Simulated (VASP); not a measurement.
# A VASP study of BaY (PW91): structure first, properties next, part 4 of 7

Wanted: the relaxed cell of BaY and its properties. The cell is invented: other elements were put on sites of a known structure type. It may not be a known or stable phase.

VASP 6.6.1, plane waves and PAW; the level of theory is named at each step.

Still holding for the runs below: The k-mesh is coarse for a metal.

So far. Step 5 (Density, ELF and potential (PW91)): In this run the pressure is -0.02 GPa, small enough to go on. Step 6 (Band structure (PW91)): There is no gap at this level.

**7. Density of states (PW91)**

Level of this step: PW91; plane waves and PAW (Ba_sv, Y_sv); invented cell (VASP).

Here the states are counted by energy and projected on the atoms. The mesh is finer than in the run before.

INCAR reads:

```
SYSTEM = BaY
PREC = Accurate
ENCUT = 400
EDIFF = 1E-06
NELM = 100
ISMEAR = -5
SIGMA = 0.2
LREAL = .FALSE.
ALGO = Normal
GGA = 91
NBANDS = 35
LORBIT = 11
LWAVE = .FALSE.
LCHARG = .FALSE.
KPAR = 2
NEDOS = 2001
```

POSCAR reads:

```
BaY
1.0
    5.4572138773      0.0000000000      0.0000000000
    0.0000000000      5.4572138773      0.0000000000
    0.0000000000      0.0000000000      5.7319970692
Ba Y
2 2
Direct
    0.5000000000      0.0000000000      0.4995906171
    0.0000000000      0.5000000000      0.5004093829
    0.0000000000      0.0000000000      0.0000000000
    0.5000000000      0.5000000000      0.0000000000
```

KPOINTS reads:

```
Automatic mesh
0
Gamma
7 7 7
0 0 0
```

PAW data sets: Ba_sv and Y_sv (PBE family, release 64).

On the command line:

```bash
> mpirun -np 2 vasp_std
```

What it wrote:

```text
[... set-up lines as in an earlier step ...]
 entering main loop
       N       E                     dE             d eps       ncg     rms          rms(c)
DAV:   1     0.225215937036E+03    0.22522E+03   -0.16320E+04  2800   0.882E+02
DAV:   2    -0.165066165715E+00   -0.22538E+03   -0.21764E+03  3639   0.225E+02
DAV:   3    -0.164776039732E+02   -0.16313E+02   -0.15988E+02  4128   0.464E+01
DAV:   4    -0.173332238549E+02   -0.85562E+00   -0.85364E+00  4192   0.941E+00
DAV:   5    -0.173546920344E+02   -0.21468E-01   -0.21477E-01  3800   0.134E+00    0.207E+01
DAV:   6    -0.154541054362E+02    0.19006E+01   -0.54044E+00  3427   0.507E+00    0.150E+01
DAV:   7    -0.154320745330E+02    0.22031E-01   -0.95572E-01  4044   0.248E+00    0.787E+00
DAV:   8    -0.154486149530E+02   -0.16540E-01   -0.16617E-01  3794   0.137E+00    0.855E-01
DAV:   9    -0.154457580626E+02    0.28569E-02   -0.29900E-02  3799   0.396E-01    0.394E-01
DAV:  10    -0.154446420787E+02    0.11160E-02   -0.34905E-03  3485   0.211E-01    0.229E-01
DAV:  11    -0.154446526859E+02   -0.10607E-04   -0.94440E-04  3466   0.128E-01    0.113E-01
DAV:  12    -0.154446527978E+02   -0.11189E-06   -0.14303E-04  4203   0.329E-02    0.281E-02
DAV:  13    -0.154446502133E+02    0.25845E-05   -0.12520E-05  3554   0.134E-02    0.979E-03
DAV:  14    -0.154446503437E+02   -0.13047E-06   -0.12554E-06  2303   0.530E-03
   1 F= -.15444650E+02 E0= -.15444650E+02  d E =0.000000E+00
 -----------------------------------------------------------------------------
|                                                                             |
|           W    W    AA    RRRRR   N    N  II  N    N   GGGG   !!!           |
|           W    W   A  A   R    R  NN   N  II  NN   N  G    G  !!!           |
|           W    W  A    A  R    R  N N  N  II  N N  N  G       !!!           |
|           W WW W  AAAAAA  RRRRR   N  N N  II  N  N N  G  GGG   !            |
|           WW  WW  A    A  R   R   N   NN  II  N   NN  G    G                |
|           W    W  A    A  R    R  N    N  II  N    N   GGGG   !!!           |
|                                                                             |
|     Tetrahedron method does not include variations of the Fermi             |
|     occupations, so forces and stress will be inaccurate. We suggest        |
|     using a different smearing scheme ISMEAR = 1 or 2 for metals in         |
|     relaxations.                                                            |
|                                                                             |
 -----------------------------------------------------------------------------
```

Run time: 1.9 min. Hardware: 2 MPI ranks of AMD EPYC 7R43, shared host; peak memory 0.55 GiB; 3.8 min of CPU time.

From OUTCAR (step 7):

```text
   k-points           NKPTS =     40   k-points in BZ     NKDIM =     40   number of bands    NBANDS=     35

   NELECT =      42.0000    total number of electrons

 E-fermi :   2.5205

 k-point     1 :       0.0000    0.0000    0.0000
  band No.  band energies     occupation
    ...
     19       1.2705      2.00000
     20       1.4313      2.00000
     21       1.8890      2.00000
     22       1.8890      2.00000
     23       1.9776      2.00000
     24       4.1610      0.00000
     25       4.2220      0.00000
     26       4.2220      0.00000
     27       4.7210      0.00000
     28       4.8561      0.00000
    ...

  Total       -0.0511518     -0.0511518      0.0671740      0.0000000      0.0000000      0.0000000
  in kB       -0.4800907     -0.4800907      0.6304688      0.0000000      0.0000000      0.0000000
  external PRESSURE =      -0.1099042 kB  Pullay stress =       0.0000000 kB

 POSITION                                       TOTAL-FORCE (eV/Angst)
 -----------------------------------------------------------------------------------
      2.72861      0.00000      2.86365         0.000000      0.000000      0.003204
      0.00000      2.72861      2.86835         0.000000      0.000000     -0.003204
      0.00000      0.00000      0.00000         0.000000     -0.000000      0.000000
      2.72861      2.72861      0.00000         0.000000      0.000000      0.000000
 -----------------------------------------------------------------------------------
    total drift:                                0.000000      0.000000      0.000000

  FREE ENERGIE OF THE ION-ELECTRON SYSTEM (eV)
  ---------------------------------------------------
  free  energy   TOTEN  =       -15.4446503437 eV

  energy  without entropy=      -15.4446503437  energy(sigma->0) =      -15.44465034

[... 7 parts as in an earlier step ...]

[... 9 further parts left out ...]
```

The DOS at the Fermi level is high for the number of transition-metal atoms. It is one value on this mesh and may be a narrow spike; if it stands, a magnetic instability is possible, which a run without spin can't show. With tetrahedra the forces and stress of a metal are not exact derivatives of the energy.

Numbers from this step:

| Item | Value |
| --- | --- |
| SCF cycles | 14 |
| irreducible k-points | 40 |
| free energy (TOTEN) | -15.44 eV |
| Fermi energy | 2.521 eV |
| pressure | -0.01099 GPa |
| DOS at the Fermi level | 7.870 states/eV/cell |

The density of states has structure finer than the step of the table below, so its rows give means over 1 eV, whole bins alone (the curve runs from -12.0 to 1.91 eV). Peaks (eV: height): total -1.3: 3.80, -0.3: 7.70, 0.1: 10.7, 0.9: 10.3; Y d 0.1: 3.16, 0.9: 3.65; Ba d 0.1: 1.24, 1.0: 1.22, 1.4: 0.975; Y p -1.3: 0.191, 0.2: 0.900, 1.0: 0.691; Y s -1.9: 0.469, -1.3: 0.372, 0.9: 0.0749.

States under -12.0 eV and over 1.9 eV are left out. Table of density of states by energy, zero at the Fermi level; means over each step; values in states/eV/cell:

```csv
energy (eV),total,Y d,Ba d,Y p,Y s,Ba p,Ba s
-5,0,0,0,0,0,0,0
-4,0.0215,5.5e-5,5.2e-5,1.8e-4,0.00363,1.5e-4,0.00122
-3,0.623,0.00609,0.00475,0.0165,0.105,0.0141,0.0275
-2,1.78,0.0755,0.0861,0.0701,0.283,0.0471,0.0372
-1,4.04,0.630,0.375,0.219,0.183,0.0598,0.130
0,7.31,2.07,0.809,0.510,0.0243,0.129,0.0468
1,7.87,2.64,0.865,0.537,0.0547,0.205,0.0205
```

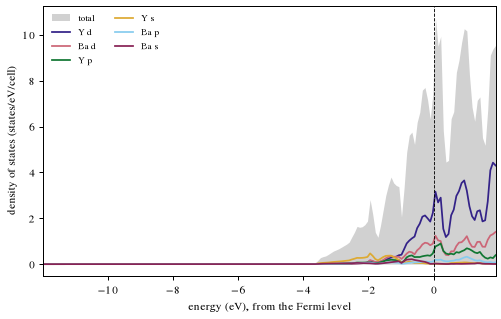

Density of states, plotted against energy.

The finer mesh and the other smearing move the Fermi level by +0.01 eV from the 5×5×5 run, a small shift, which tests the Fermi level alone. Of the states within 0.3 eV of the Fermi level, the largest shares in the PAW spheres are Y d 29 %, Ba d 11 % and Y p 7 %. The rest lies in smaller channels or between the spheres.

**8. Band structure (PW91 + SOC)**

This step: PW91, spin-orbit coupling; plane waves and PAW (Ba_sv, Y_sv); invented cell (VASP 6.6.1).

Levels along the symmetry lines show where the bands peak and cross; KPOINTS_OPT computes them in the converged potential. Spin-orbit coupling needs spinors and the noncollinear program, where each band holds one electron.

INCAR reads:

```
SYSTEM = BaY
PREC = Accurate
ENCUT = 400
EDIFF = 1E-06
NELM = 100
ISMEAR = 1
SIGMA = 0.2
LREAL = .FALSE.
ALGO = Normal
GGA = 91
LNONCOLLINEAR = .TRUE.
MAGMOM = 0 0 0 0 0 0 0 0 0 0 0 0
NBANDS = 54
GGA_COMPAT = .FALSE.
LASPH = .TRUE.
LSORBIT = .TRUE.
LMAXMIX = 4
LORBIT = 11
LWAVE = .FALSE.
LCHARG = .FALSE.
KPAR = 2
```

POSCAR is that of step 7.

KPOINTS reads:

```
Automatic mesh
0
Gamma
4 4 4
0 0 0
```

KPOINTS_OPT reads:

```
Line mode
16
Line-mode
Reciprocal
  0.00000000   0.00000000   0.00000000 GAMMA
  0.00000000   0.50000000   0.00000000 X

  0.00000000   0.50000000   0.00000000 X
  0.50000000   0.50000000   0.00000000 M

  0.50000000   0.50000000   0.00000000 M
  0.00000000   0.00000000   0.00000000 GAMMA

  0.00000000   0.00000000   0.00000000 GAMMA
  0.00000000   0.00000000   0.50000000 Z

  0.00000000   0.00000000   0.50000000 Z
  0.00000000   0.50000000   0.50000000 R

  0.00000000   0.50000000   0.50000000 R
  0.50000000   0.50000000   0.50000000 A

  0.50000000   0.50000000   0.50000000 A
  0.00000000   0.00000000   0.50000000 Z

  0.00000000   0.50000000   0.00000000 X
  0.00000000   0.50000000   0.50000000 R

  0.50000000   0.50000000   0.00000000 M
  0.50000000   0.50000000   0.50000000 A
```

On the command line:

```bash
> mpirun -np 2 vasp_ncl
```

What it wrote:

```text
[... set-up lines as in an earlier step ...]
 entering main loop
       N       E                     dE             d eps       ncg     rms          rms(c)
DAV:   1     0.268826807949E+03    0.26883E+03   -0.16785E+04  1944   0.115E+03
DAV:   2     0.959876381925E+01   -0.25923E+03   -0.25237E+03  2380   0.295E+02
DAV:   3    -0.155370801089E+02   -0.25136E+02   -0.24302E+02  2946   0.680E+01
DAV:   4    -0.177441603835E+02   -0.22071E+01   -0.21849E+01  3160   0.177E+01
DAV:   5    -0.178477841330E+02   -0.10362E+00   -0.10339E+00  2698   0.305E+00    0.221E+01
DAV:   6    -0.158996220634E+02    0.19482E+01   -0.69163E+00  2532   0.679E+00    0.159E+01
DAV:   7    -0.159071306695E+02   -0.75086E-02   -0.11658E+00  2638   0.312E+00    0.821E+00
DAV:   8    -0.159223954727E+02   -0.15265E-01   -0.10368E-01  2544   0.167E+00    0.242E+00
DAV:   9    -0.159232332806E+02   -0.83781E-03   -0.12925E-02  2622   0.399E-01    0.715E-01
DAV:  10    -0.159225751024E+02    0.65818E-03   -0.26474E-03  2394   0.287E-01    0.212E-01
DAV:  11    -0.159224758821E+02    0.99220E-04   -0.12087E-03  2598   0.143E-01    0.583E-02
DAV:  12    -0.159224710304E+02    0.48517E-05   -0.11818E-04  2618   0.495E-02    0.215E-02
DAV:  13    -0.159224734556E+02   -0.24252E-05   -0.58274E-06  2338   0.919E-03    0.124E-02
DAV:  14    -0.159224745748E+02   -0.11192E-05   -0.10349E-06  1748   0.478E-03    0.830E-03
DAV:  15    -0.159224745005E+02    0.74254E-07   -0.12355E-06  1800   0.538E-03
   1 F= -.15922475E+02 E0= -.15918736E+02  d E =-.112141E-01  mag=    -0.0000     0.0000    -0.0000
 Start KPOINTS_OPT (optional k-point list driver)
k-point batch [1-18\144]
       N       E                     dE             ncg
DAV:   1    -0.624765269701E+04   -0.11276E+05     1968
DAV:   2    -0.109173149220E+05   -0.46697E+04     2508
DAV:   3    -0.113360950397E+05   -0.41878E+03     2912
DAV:   4    -0.113715147734E+05   -0.35420E+02     3072
DAV:   5    -0.113736243622E+05   -0.21096E+01     2824
DAV:   6    -0.113737032309E+05   -0.78869E-01     3068
DAV:   7    -0.113737067099E+05   -0.34790E-02     2832
DAV:   8    -0.113737068963E+05   -0.18638E-03     2242
DAV:   9    -0.113737069095E+05   -0.13194E-04     2242
DAV:  10    -0.113737069105E+05   -0.10184E-05     1802
DAV:  11    -0.113737069106E+05   -0.99259E-07     1550
[...]
k-point batch [127-144\144]
       N       E                     dE             ncg
DAV:   1    -0.612184593630E+04   -0.23231E+05     1960
DAV:   2    -0.108127564484E+05   -0.46909E+04     2498
DAV:   3    -0.112575263954E+05   -0.44477E+03     2988
DAV:   4    -0.112986312209E+05   -0.41105E+02     3070
DAV:   5    -0.113010602971E+05   -0.24291E+01     2856
DAV:   6    -0.113011403644E+05   -0.80067E-01     3072
DAV:   7    -0.113011444635E+05   -0.40991E-02     2856
DAV:   8    -0.113011447079E+05   -0.24441E-03     2208
DAV:   9    -0.113011447248E+05   -0.16907E-04     2256
DAV:  10    -0.113011447272E+05   -0.23499E-05     1896
DAV:  11    -0.113011447280E+05   -0.81669E-06     1752
```

Wall time 21 min (2 MPI ranks); peak memory 1.1 GiB; 41 min of CPU time.

OUTCAR, selected parts (step 8):

```text
   k-points           NKPTS =     18   k-points in BZ     NKDIM =     18   number of bands    NBANDS=     54

   NELECT =      42.0000    total number of electrons

 E-fermi :   2.5107

 k-point     1 :       0.0000    0.0000    0.0000
  band No.  band energies     occupation
    ...
     42       1.8894      1.00005
     43       1.8907      1.00005
     44       1.8907      1.00005
     45       1.9753      1.00051
     46       1.9753      1.00051
     47       4.1497     -0.00000
     48       4.1497     -0.00000
     49       4.2026     -0.00000
     50       4.2026     -0.00000
     51       4.2556     -0.00000
    ...

  Total        0.0833389      0.0833389     -0.1963588      0.0000000     -0.0000000      0.0000000
  in kB        0.7821863      0.7821863     -1.8429478      0.0000000     -0.0000000      0.0000000
  external PRESSURE =      -0.0928584 kB  Pullay stress =       0.0000000 kB

 POSITION                                       TOTAL-FORCE (eV/Angst)
 -----------------------------------------------------------------------------------
      2.72861      0.00000      2.86365         0.000000      0.000000      0.002600
      0.00000      2.72861      2.86835         0.000000      0.000000     -0.002600
      0.00000      0.00000      0.00000         0.000000     -0.000000      0.000000
      2.72861      2.72861      0.00000        -0.000000      0.000000      0.000000
 -----------------------------------------------------------------------------------
    total drift:                                0.000000      0.000000      0.000000

  FREE ENERGIE OF THE ION-ELECTRON SYSTEM (eV)
  ---------------------------------------------------
  free  energy   TOTEN  =       -15.9224745005 eV

  energy  without entropy=      -15.9112604308  energy(sigma->0) =      -15.91873648

 Spin-Orbit-Coupling matrix elements
 Ion:    1  E_soc:     -0.4094337
 Ion:    2  E_soc:     -0.4094337
 Ion:    3  E_soc:     -0.0973642
 Ion:    4  E_soc:     -0.0973642

 magnetization (x)
# of ion       s       p       d       f       tot
--------------------------------------------------
    1       -0.000  -0.000  -0.000   0.000  -0.000
    2        0.000  -0.000  -0.000   0.000  -0.000
    3        0.000   0.000   0.000  -0.000  -0.000
    4        0.000   0.000   0.000   0.000   0.000
--------------------------------------------------
tot          0.000  -0.000  -0.000  -0.000  -0.000

 magnetization (y)
# of ion       s       p       d       f       tot
--------------------------------------------------
    1        0.000   0.000   0.000   0.000   0.000
    2        0.000   0.000   0.000   0.000   0.000
    3        0.000   0.000   0.000   0.000   0.000
    4       -0.000  -0.000   0.000   0.000  -0.000
--------------------------------------------------
tot         -0.000   0.000   0.000   0.000  -0.000

 magnetization (z)
# of ion       s       p       d       f       tot
--------------------------------------------------
    1        0.000   0.000   0.000   0.000   0.000
    2       -0.000   0.000   0.000   0.000  -0.000
    3       -0.000  -0.000   0.000  -0.000   0.000
    4        0.000   0.000  -0.000   0.000  -0.000
--------------------------------------------------
tot         -0.000  -0.000   0.000   0.000  -0.000

[... 7 parts as in an earlier step ...]

[... 9 further parts left out ...]
```

LASPH is switched on together with spin-orbit coupling, so the change from the scalar run holds both.

This step gave:

- SCF cycles: 15
- bands: 54
- irreducible k-points: 18
- free energy (TOTEN): -15.92 eV
- energy at zero smearing: -15.92 eV
- Fermi energy: 2.511 eV
- pressure: -0.009286 GPa

On-site spin-orbit energy by atom:

```csv
atom,on-site spin-orbit energy (eV)
Ba1,-0.409
Ba2,-0.409
Y3,-0.097
Y4,-0.097
```

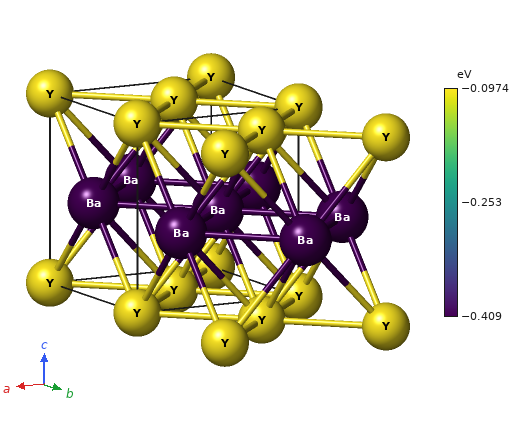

Atoms coloured by on-site spin-orbit energy. 1×2×1 cells are drawn. Some periodic images of atoms are drawn too.

Electronic bands along the path, in eV, zero at the Fermi level; # counts the bands kept:

```csv
point,#7,#8,#9,#10,#11,#12,#13,#14
Γ,-1.08,-1.08,-0.62,-0.62,-0.62,-0.62,-0.54,-0.54
X,-0.30,-0.30,0.30,0.30,0.30,0.30,0.44,0.44
M,-0.84,-0.84,0.26,0.26,0.26,0.26,0.55,0.55
Γ,-1.08,-1.08,-0.62,-0.62,-0.62,-0.62,-0.54,-0.54
Z,-0.28,-0.28,0.00,0.00,0.27,0.27,0.32,0.32
R,-0.34,-0.34,0.24,0.24,0.24,0.24,0.57,0.57
A,-0.94,-0.94,0.75,0.75,0.75,0.75,0.98,0.98
Z,-0.28,-0.28,0.00,0.00,0.27,0.27,0.32,0.32
jump to X,-0.30,-0.30,0.30,0.30,0.30,0.30,0.44,0.44
R,-0.34,-0.34,0.24,0.24,0.24,0.24,0.57,0.57
jump to M,-0.84,-0.84,0.26,0.26,0.26,0.26,0.55,0.55
A,-0.94,-0.94,0.75,0.75,0.75,0.75,0.98,0.98
```

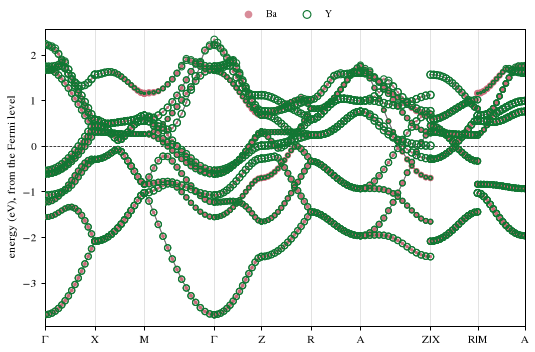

Electronic bands along the path; dots are coloured as in the legend, and their area grows with the weight.

There is no gap at this level.

(Continued in part 5 of 7.)

[Lines on the potential files, build, host, timing and source positions are cut from VASP's logs without a mark.]

[Logs are printed without paths, hosts, clocks, repeated set-up lines and the standing remarks that a program may print on its own settings, such as how far it seeks lower states.]

[Hosts, paths, dates, database ids (printed as entryN), source tags and the programs' standing remarks are cut or masked in the printed files.]

[A measured line is paired with the nearest computed mode of its activity, which favours agreement.]

[In band tables of VASP the shares of atoms and orbitals are scaled to a sum of 1 inside the atoms' spheres.]
